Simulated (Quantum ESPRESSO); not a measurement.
# Angle-resolved view of trilayer T-MgBr2

Wanted: the bands by layer, the work function or ionisation potential, and valence spectra of trilayer T-MgBr2.

Method: DFT, PBEsol, plane waves, ultrasoft GBRV pseudopotentials, scalar-relativistic, in the first sound run; inputs show where later runs differ, in Quantum ESPRESSO 7.5.

## (1) Starting point

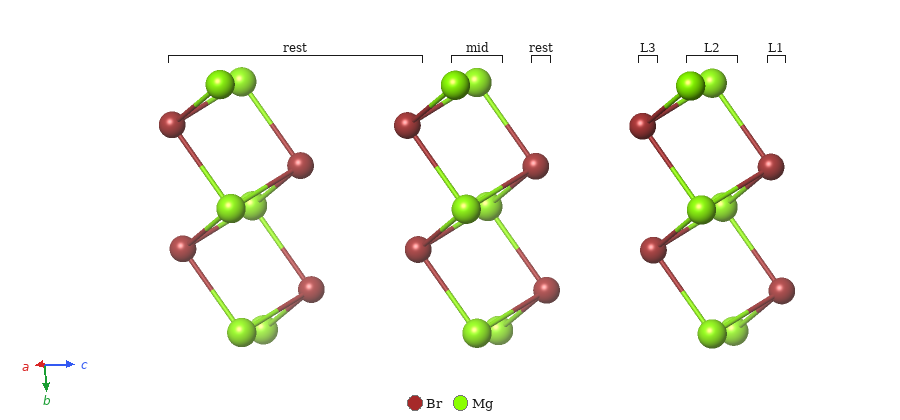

The cell as given, from the side, with the c axis across the page (bromine red, magnesium green). 1×2×1 cells are drawn. Some periodic images of atoms are drawn too.

The cell holds 9 atoms: 6 Br and 3 Mg. Cell: a = 3.810 Å, b = 3.810 Å, c = 30.650 Å, α = 90.0°, β = 90.0°, γ = 120.0°. It derives from MgBr2. How the cell was made: sheets cut from a layered crystal; 3 sheets. Regions: L1, 1 atom (1 Br); L2, 1 atom (1 Mg); L3, 1 atom (1 Br); mid, 1 atom (1 Mg); rest, 5 atoms (4 Br and 1 Mg). Vacuum lies along c.

## (2) Relaxing the atoms

Levels and vacuum steps follow bond lengths, so the atoms are relaxed first. A dispersion term is on, which sets the spacing of the sheets.

Contents of relax.in:

```
&control
  calculation = 'relax'
  prefix = 'pes'
  outdir = './tmp'
  pseudo_dir = './pp'
  tprnfor = .true.
  nstep = 45
  forc_conv_thr = 0.00117
/
&system
  ibrav = 0
  nat = 9
  ntyp = 2
  ecutwfc = 40.0
  ecutrho = 200.0
  occupations = 'smearing'
  nbnd = 45
  smearing = 'fd'
  degauss = 0.00147
  vdw_corr = 'dft-d3'
  dftd3_version = 4
/
&electrons
  conv_thr = 5.4e-08
  mixing_beta = 0.3
  electron_maxstep = 120
  mixing_mode = 'local-TF'
/
&ions
/
ATOMIC_SPECIES
Br 79.9040 br_pbesol_v1.4.uspp.F.UPF
Mg 24.3050 mg_pbesol_v1.4.uspp.F.UPF
CELL_PARAMETERS angstrom
 3.810000000 0.000000000 0.000000000
 -1.905000000 3.299556788 0.000000000
 0.000000000 0.000000000 30.650000000
ATOMIC_POSITIONS crystal
Br 0.333333333 0.666666667 0.755301794
Mg 0.000000000 0.000000000 0.704241436
Br 0.666666667 0.333333333 0.653181077
Br 0.333333333 0.666666667 0.551060359
Mg 0.000000000 0.000000000 0.500000000
Br 0.666666667 0.333333333 0.448939641
Br 0.333333333 0.666666667 0.346818923
Mg 0.000000000 0.000000000 0.295758564
Br 0.666666667 0.333333333 0.244698206
K_POINTS automatic
6 6 1 0 0 0
```

The run is started by

```bash
$ OMP_NUM_THREADS=1 mpirun -n 4 pw.x -nk 4 -in relax.in > relax.out
```

Output:

```text
Program PWSCF v.7.5 starts

     This program is part of the open-source Quantum ESPRESSO suite
     for quantum simulation of materials; please cite
         "P. Giannozzi et al., J. Phys.:Condens. Matter 21 395502 (2009);
         "P. Giannozzi et al., J. Phys.:Condens. Matter 29 465901 (2017);
         "P. Giannozzi et al., J. Chem. Phys. 152 154105 (2020);
          URL
     in publications or presentations arising from this work. More details at

     Parallel version (MPI & OpenMP), running on       4 processor cores
     Number of MPI processes:                 4
     Threads/MPI process:                     1

     MPI processes distributed on     1 nodes
     514594 MiB available memory on the printing compute node when the environment starts

     Current dimensions of program PWSCF are:
     Max number of different atomic species (ntypx) = 10
     Max number of k-points (npk) =  40000
     Max angular momentum in pseudopotentials (lmaxx) =  4
     Message from routine setup:
     using ibrav=0 with symmetry is DISCOURAGED, use correct ibrav instead

     K-points division:     npool     =       4
     Subspace diagonalization in iterative solution of the eigenvalue problem:
     a serial algorithm will be used

     G-vector sticks info
     --------------------
     sticks:   dense  smooth     PW     G-vecs:    dense   smooth      PW
     Sum         721     583    163               124149    89075   14389

     Using Slab Decomposition

     bravais-lattice index     =            0
     lattice parameter (alat)  =       7.1999  a.u.
     unit-cell volume          =    2600.2054 (a.u.)^3
     number of atoms/cell      =            9
     number of atomic types    =            2
     number of electrons       =        72.00
     number of Kohn-Sham states=           45
     kinetic-energy cutoff     =      40.0000  Ry
     charge density cutoff     =     200.0000  Ry
     scf convergence threshold =      5.4E-08
     mixing beta               =       0.3000
     number of iterations used =            8  local-TF  mixing
     energy convergence thresh.=      1.0E-04
     force convergence thresh. =      1.2E-03
     Exchange-correlation= SLA  PW   PSX  PSC
                           (   1   4  10   8   0   0   0)
     nstep                     =           45

     celldm(1)=   7.199857  celldm(2)=   0.000000  celldm(3)=   0.000000
     celldm(4)=   0.000000  celldm(5)=   0.000000  celldm(6)=   0.000000

     crystal axes: (cart. coord. in units of alat)
               a(1) = (   1.000000   0.000000   0.000000 )
               a(2) = (  -0.500000   0.866025   0.000000 )
               a(3) = (   0.000000   0.000000   8.044619 )

     reciprocal axes: (cart. coord. in units 2 pi/alat)
               b(1) = (  1.000000  0.577350 -0.000000 )
               b(2) = (  0.000000  1.154701  0.000000 )
               b(3) = (  0.000000 -0.000000  0.124307 )

     PseudoPot. # 1 for Br read from file:
     ./pp/br_pbesol_v1.4.uspp.F.UPF
     Pseudo is Ultrasoft + core correction, Zval =  7.0
     Generated by new atomic code, or converted to UPF format
     Using radial grid of  879 points,  6 beta functions with:
                l(1) =   0
                l(2) =   0
                l(3) =   1
                l(4) =   1
                l(5) =   2
                l(6) =   2
     Q(r) pseudized with  8 coefficients,  rinner =    1.200   1.200   1.200
                                                       1.200   1.200

     PseudoPot. # 2 for Mg read from file:
     ./pp/mg_pbesol_v1.4.uspp.F.UPF
     Pseudo is Ultrasoft, Zval = 10.0
     Generated by new atomic code, or converted to UPF format
     Using radial grid of  821 points,  7 beta functions with:
                l(1) =   0
                l(2) =   0
                l(3) =   0
                l(4) =   1
                l(5) =   1
                l(6) =   2
                l(7) =   2
     Q(r) pseudized with  8 coefficients,  rinner =    1.200   1.200   1.200
                                                       1.200   1.200

     atomic species   valence    mass     pseudopotential
     Br                7.00    79.90400     Br( 1.00)
     Mg               10.00    24.30500     Mg( 1.00)

     12 Sym. Ops., with inversion, found

   Cartesian axes

     site n.     atom                  positions (alat units)
         1        Br     tau(   1) = (  -0.0000000   0.5773503   6.0761155  )
         2        Mg     tau(   2) = (   0.0000000   0.0000000   5.6653543  )
         3        Br     tau(   3) = (   0.5000000   0.2886751   5.2545932  )
         4        Br     tau(   4) = (  -0.0000000   0.5773503   4.4330709  )
         5        Mg     tau(   5) = (   0.0000000   0.0000000   4.0223097  )
         6        Br     tau(   6) = (   0.5000000   0.2886751   3.6115486  )
         7        Br     tau(   7) = (  -0.0000000   0.5773503   2.7900262  )
         8        Mg     tau(   8) = (   0.0000000   0.0000000   2.3792651  )
         9        Br     tau(   9) = (   0.5000000   0.2886751   1.9685039  )

     --------------------------------------------
     DFT-D3 Dispersion Correction (3-body terms):
     --------------------------------------------
       Reference C6 values for interpolation:

         atom   Coordination number   C6
         Mg         0.000          1366.75
         Mg         0.963           902.54
         Mg         1.950           351.12
         Br         0.000           334.26
         Br         0.997           338.48

       Values used:

         atom   Coordination number  R0_AB[au]  C6      C8
         Br         3.209            3.181    338.47  21401.43
         Mg         6.458            3.292    351.12  31436.69
         Br         3.329            3.181    338.47  21401.43
         Br         3.331            3.181    338.47  21401.43
         Mg         6.469            3.292    351.12  31436.69
         Br         3.331            3.181    338.47  21401.43
         Br         3.329            3.181    338.47  21401.43
         Mg         6.458            3.292    351.12  31436.69
         Br         3.209            3.181    338.47  21401.43

         Molecular C6 ( Ry / a.u.^6 ) =     27184.77

     number of k points=     7  Fermi-Dirac smearing, width (Ry)=  0.0015
                       cart. coord. in units 2pi/alat
        k(    1) = (   0.0000000   0.0000000   0.0000000), wk =   0.0555556
        k(    2) = (   0.0000000   0.1924501   0.0000000), wk =   0.3333333
        k(    3) = (   0.0000000   0.3849002   0.0000000), wk =   0.3333333
[...]
energy             new  =    -619.5448147786 Ry

     CASE: energy            _new < energy            _old

     new trust radius        =       0.0010725664 bohr
     new conv_thr            =       0.0000000005 Ry

ATOMIC_POSITIONS (crystal)
[...]
XML data file
     NEW-OLD atomic charge density approx. for the potential

[...]
per-process dynamical memory:   167.6 Mb

     Self-consistent Calculation

[...]
Threshold (ethr) on eigenvalues was too large:
     Diagonalizing with lowered threshold

[...]
total energy              =    -619.54481804 Ry
[...]
iteration #  5     ecut=    40.00 Ry     beta= 0.30
     Davidson diagonalization with overlap
     ethr =  5.49E-11,  avg # of iterations =  1.4

[...]
total cpu time spent up to now is      246.8 secs

     total energy              =    -619.54481803 Ry
     estimated scf accuracy    <       0.00000002 Ry

     iteration #  6     ecut=    40.00 Ry     beta= 0.30
     Davidson diagonalization with overlap
     ethr =  3.27E-11,  avg # of iterations =  3.6

     negative rho (up, down):  1.028E-04 0.000E+00

     total cpu time spent up to now is      249.5 secs

     total energy              =    -619.54481804 Ry
     estimated scf accuracy    <          5.7E-09 Ry

     iteration #  7     ecut=    40.00 Ry     beta= 0.30
     Davidson diagonalization with overlap
     ethr =  7.93E-12,  avg # of iterations =  3.7

     negative rho (up, down):  1.030E-04 0.000E+00

     total cpu time spent up to now is      252.1 secs

     total energy              =    -619.54481803 Ry
     estimated scf accuracy    <          5.3E-09 Ry

     iteration #  8     ecut=    40.00 Ry     beta= 0.30
     Davidson diagonalization with overlap
     ethr =  7.33E-12,  avg # of iterations =  1.9

     negative rho (up, down):  1.033E-04 0.000E+00

     total cpu time spent up to now is      254.5 secs

     total energy              =    -619.54481804 Ry
     estimated scf accuracy    <          4.0E-09 Ry

     iteration #  9     ecut=    40.00 Ry     beta= 0.30
     Davidson diagonalization with overlap
     ethr =  5.54E-12,  avg # of iterations =  2.6

     negative rho (up, down):  1.050E-04 0.000E+00

     total cpu time spent up to now is      257.0 secs

     total energy              =    -619.54481803 Ry
     estimated scf accuracy    <          1.9E-09 Ry

     iteration # 10     ecut=    40.00 Ry     beta= 0.30
     Davidson diagonalization with overlap
     ethr =  2.69E-12,  avg # of iterations =  2.3

     negative rho (up, down):  1.054E-04 0.000E+00

     total cpu time spent up to now is      259.5 secs

     total energy              =    -619.54481803 Ry
     estimated scf accuracy    <          2.1E-09 Ry

     iteration # 11     ecut=    40.00 Ry     beta= 0.30
     Davidson diagonalization with overlap
     ethr =  2.69E-12,  avg # of iterations =  1.9

     negative rho (up, down):  1.053E-04 0.000E+00

     total cpu time spent up to now is      261.8 secs

     total energy              =    -619.54481803 Ry
     estimated scf accuracy    <          8.0E-10 Ry

     iteration # 12     ecut=    40.00 Ry     beta= 0.30
     Davidson diagonalization with overlap
     ethr =  1.11E-12,  avg # of iterations =  4.9

     negative rho (up, down):  1.044E-04 0.000E+00

     total cpu time spent up to now is      264.4 secs

     End of self-consistent calculation

          k = 0.0000 0.0000 0.0000 ( 11127 PWs)   bands (ev):

[...]
4.6938   4.7060   5.7168   5.9532   6.7378

          k = 0.0000 0.1925 0.0000 ( 11111 PWs)   bands (ev):

[...]
5.5396   5.6201   6.0416   6.1896   6.7237

          k = 0.0000 0.3849 0.0000 ( 11114 PWs)   bands (ev):

[...]
5.4487   5.6463   6.3339   6.4201   6.5836

          k = 0.0000-0.5774 0.0000 ( 11128 PWs)   bands (ev):

[...]
5.2572   5.4100   5.9429   6.1683   6.2297

          k = 0.1667 0.2887 0.0000 ( 11089 PWs)   bands (ev):

[...]
6.0879   6.1103   6.1233   6.8728   6.9416

          k = 0.1667 0.4811 0.0000 ( 11105 PWs)   bands (ev):

[...]
-14.2034 -14.1920  -4.5452  -4.4912  -4.4642  -4.1012  -3.9611  -3.8263
    -3.1567  -3.0599  -3.0045  -2.7246  -2.6228  -2.5224  -2.2193  -2.1190
    -1.9724  -1.8116  -1.7178  -1.6850   4.7971   4.8611   4.9056   5.8476
     6.1563   6.3407   6.5283   6.6034   6.7312

          k = 0.3333 0.5774 0.0000 ( 11127 PWs)   bands (ev):

   -75.0800 -75.0749 -75.0749 -42.0384 -42.0384 -42.0373 -42.0334 -42.0334
   -42.0334 -42.0334 -42.0320 -42.0320 -14.2450 -14.2450 -14.2440 -14.2440
   -14.2196 -14.2196  -4.3526  -4.2775  -4.2102  -3.9003  -3.9003  -3.7649
    -3.7649  -3.6316  -3.6316  -3.2236  -3.1016  -2.9993  -2.1964  -2.1964
    -1.9664  -1.9664  -1.7624  -1.7624   4.7908   5.1034   5.4233   6.3649
     6.3649   6.7859   6.7859   7.2941   7.2941

     the Fermi energy is     2.3207 ev

!    total energy              =    -619.54481804 Ry
     estimated scf accuracy    <          3.2E-10 Ry
     smearing contrib. (-TS)   =       0.00000000 Ry
     internal energy E=F+TS    =    -619.54481804 Ry

     The total energy is F=E-TS. E is the sum of the following terms:
     one-electron contribution =   -2701.50701957 Ry
     hartree contribution      =    1352.17871483 Ry
     xc contribution           =    -168.23334743 Ry
     ewald contribution        =     898.14331435 Ry
     DFT-D3 Dispersion         =      -0.12648021 Ry

     convergence has been achieved in  12 iterations

     negative rho (up, down):  1.044E-04 0.000E+00

     Forces acting on atoms (cartesian axes, Ry/au):

[...]
atom    2 type  2   force =     0.00000000    0.00000000   -0.00049893
     atom    3 type  1   force =     0.00000000   -0.00000000   -0.00073174
     atom    4 type  1   force =    -0.00000000   -0.00000000    0.00022527
     atom    5 type  2   force =     0.00000000    0.00000000    0.00000000
     atom    6 type  1   force =     0.00000000   -0.00000000   -0.00022527
     atom    7 type  1   force =    -0.00000000   -0.00000000    0.00073174
     atom    8 type  2   force =    -0.00000000   -0.00000000    0.00049893
     atom    9 type  1   force =     0.00000000    0.00000000    0.00083741

     Total force =     0.001753     Total SCF correction =     0.000053
     Energy error            =      3.3E-06 Ry
     Gradient error          =      8.4E-04 Ry/Bohr

     bfgs converged in   7 scf cycles and   6 bfgs steps
     (criteria: energy <  1.0E-04 Ry, force <  1.2E-03 Ry/Bohr)

     End of BFGS Geometry Optimization

     Final energy             =    -619.5448180356 Ry

     File ./tmp/pes.bfgs deleted, as requested
Begin final coordinates

ATOMIC_POSITIONS (crystal)
[...]
Mg               0.0000000000        0.0000000000        0.7041049210
Br               0.6666666670        0.3333333330        0.6551927529
Br               0.3333333330        0.6666666670        0.5489407256
Mg              -0.0000000000        0.0000000000        0.5000000000
Br               0.6666666670        0.3333333330        0.4510592744
Br               0.3333333330        0.6666666670        0.3448072471
Mg               0.0000000000        0.0000000000        0.2958950790
Br               0.6666666670        0.3333333330        0.2468698907
End final coordinates

     XML data file, charge density, pseudopotentials, collected wavefunctions

     Called by init_run:

     Called by electrons:

     Called by c_bands:

     Called by *egterg:

     Called by h_psi:
                                        0.00s GPU  (     884 calls)

     General routines

     Parallel routines

=------------------------------------------------------------------------------=
   JOB DONE.
=------------------------------------------------------------------------------=
```

The job ended after 4.4 min (4 MPI ranks of Arm Neoverse V2, shared host; 18 min of CPU time).

The steps of the relaxation:

```csv
step,energy less that of the first step (eV),largest force (eV/Å)
1,0.0000,0.3954
2,-0.0174,0.3460
3,-0.0340,0.2945
4,-0.0539,0.2223
5,-0.0716,0.1107
6,-0.0757,0.0214
7,-0.0758,0.0215
```

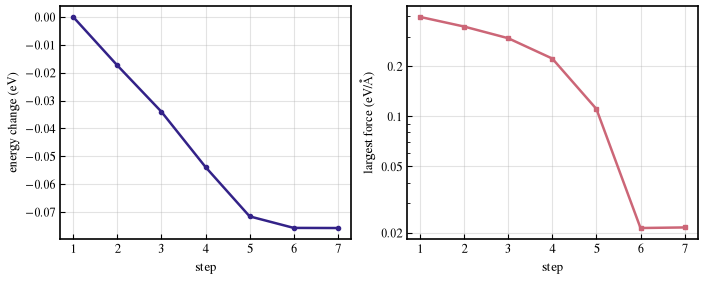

Energy and largest force along the relaxation.

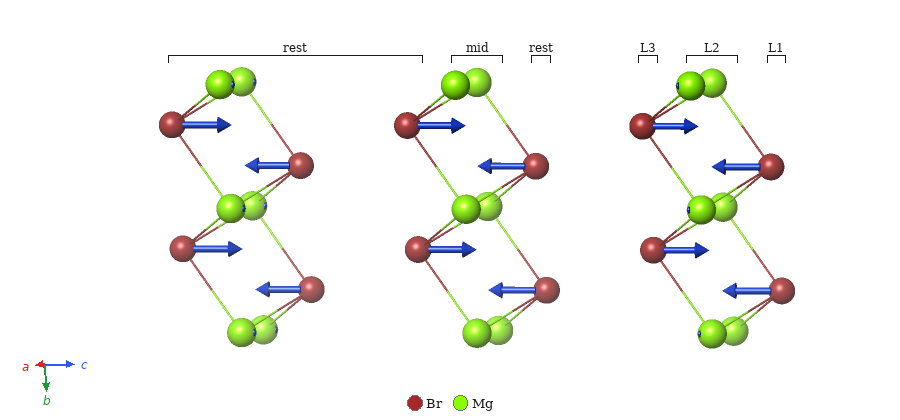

Displacements in the relaxation, exaggerated; the longest in the cell stands for 0.07 Å. 1×2×1 cells are drawn. Some periodic images of atoms are drawn too.

The atoms that moved most (Å):

| atom | dx | dy | dz | length |
| --- | --- | --- | --- | --- |
| Br1 | 0.000 | 0.000 | -0.067 | 0.067 |
| Br9 | 0.000 | 0.000 | 0.067 | 0.067 |
| Br4 | 0.000 | 0.000 | -0.065 | 0.065 |
| Br6 | 0.000 | 0.000 | 0.065 | 0.065 |
| Br7 | 0.000 | 0.000 | -0.062 | 0.062 |
| Br3 | 0.000 | 0.000 | 0.062 | 0.062 |

Numbers from this step:

* free energy: -8429.3367 eV
* Fermi energy: 2.321 eV
* gap on the k-mesh: 4.550 eV

The relaxation ends 8.4 meV an atom lower, with a largest force of 0.022 eV/Å.

(Continued in part 2 of 5.)

[Logs are printed without paths, hosts, clocks, repeated set-up lines and the standing remarks that a program may print on its own settings, such as how far it seeks lower states.]

[Hosts, paths, dates, database ids (printed as entryN), source tags and the programs' standing remarks are cut or masked in the printed files.]

[Maps of the electrostatic potential energy from the unnamed code leave out the sawtooth potential of an applied field or a dipole correction, so their vacuum need not be flat; work functions include it.]
